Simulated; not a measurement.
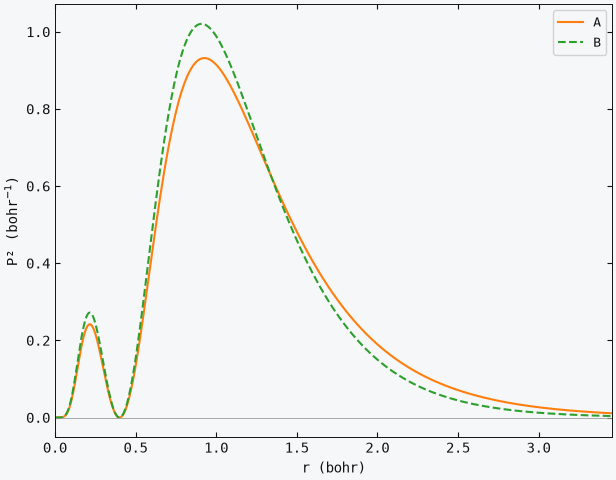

Two charge states of curium were computed: Cm³⁺ in [Rn] 5f6 7s1 (high spin); Cm⁺ in [Xe] 4f14 5d10 5f8 6s2 6p5 7s2 (high spin). All numbers are computed, not measured: scalar-relativistic Kohn-Sham, LDA (Slater exchange, Perdew-Wang correlation), spin-polarised, spherical densities, finite nucleus (the in-house radial solver).

The plot shows P² of the 5f up orbital in both runs (large components where relativistic).

### Which curve belongs to which run?

A is Cm⁺ in [Xe] 4f14 5d10 5f8 6s2 6p5 7s2 (high spin) (⟨r⟩ = 1.24 bohr, eigenvalue −14.9 eV); B is Cm³⁺ in [Rn] 5f6 7s1 (high spin) (⟨r⟩ = 1.15 bohr, eigenvalue −38.5 eV). Fewer electrons screen less, so the orbital shrinks.

Time and hardware: of two timed runs behind this, the shorter took 0.46 s of wall time and the longer 0.49 s, on one thread (processor not recorded).
